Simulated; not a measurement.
**Single-point calculation, with input and output: GeH4O**

The run: single-point calculation of GeH4O. Method and program: RKS r2SCAN-D4/def2-TZVPP.

The geometry comes from this level: PBE0-D4/def2-TZVP.

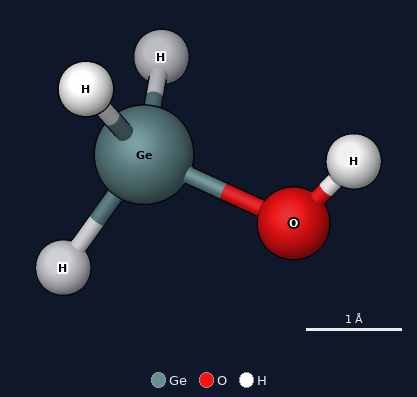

The structure as given in the input (ball-and-stick view, seen at a tilt). Sticks mark near contacts.

## Key numbers

| quantity | value |
| --- | --- |
| outcome | converged |
| total energy | −58630.3904 eV |
| mean-field energy | −58630.3755 eV |
| dispersion energy | −0.0150 eV |
| SCF solution under orbital rotations | stable |
| hardware | 4 threads of Arm Neoverse V2, 23 GiB of memory available, shared host |
| wall time | 1.3 s (CPU time 4.1 s) |
| peak memory | 0.4 GiB |

## The input
```yaml
crystal:
  periodic: [false, false, false]
  atoms:
    - {symbol: Ge, position_ang: [-0.961532, -0.088470, -0.433480]}
    - {symbol: O, position_ang: [0.406902, 0.696283, 0.397379]}
    - {symbol: H, position_ang: [-0.341945, -0.691448, -1.696782]}
    - {symbol: H, position_ang: [-1.570342, -1.177711, 0.470813]}
    - {symbol: H, position_ang: [-2.037554, 0.959363, -0.778540]}
    - {symbol: H, position_ang: [0.147669, 1.117338, 1.219387]}
basis:
  gaussian: {orbitals: def2-TZVPP}
hamiltonian: {xc: r2scan, dispersion: d4}
```

Launched with:
```bash
dft run in.yaml --threads 4 --pin off --events-out ev --progress --plain --max-ram 9574MiB
```

## Log
```
Functional definition: r2SCAN
  name "r2SCAN"
  cite "Furness, Kaplan, Ning, Perdew & Sun, J. Phys. Chem. Lett. 11, 8208 (2020) doi:10.1021/acs.jpclett.0c02405"
  cite "Furness, Kaplan, Ning, Perdew & Sun, J. Phys. Chem. Lett. 11, 9248 (2020) doi:10.1021/acs.jpclett.0c03077"
  parent r2scan
  parameter k0 = 0.174
  parameter k1 = 0.065
  parameter a1 = 4.9479
  exchange = r2scan_x(k0 = k0, k1 = k1, a1 = a1)
  correlation = r2scan_c
745 factors; their error is unknown
mean field evaluation 1: about -58624.9753 eV, gradient 6.0e1 eV
mean field evaluation 2: about -58596.3590 eV, gradient 1.3e2 eV
mean field evaluation 4: about -58630.3487 eV, gradient 5.4e0 eV
mean field evaluation 8: about -58630.3754 eV, gradient 1.4e-1 eV
mean field -58630.37546477 eV, -2154.6265572344 hartree, gradient 3.9e-5 eV, S^2 0.000000; 0 other end points of the search recorded, 0 dependent functions left out
reference -58630.37547411 eV, -2154.6265575777 hartree; 22, 22 occupied and 113, 113 virtual orbitals, 745 factors
Total energy: -58630.39044002 eV, -2154.6271075649 hartree
```
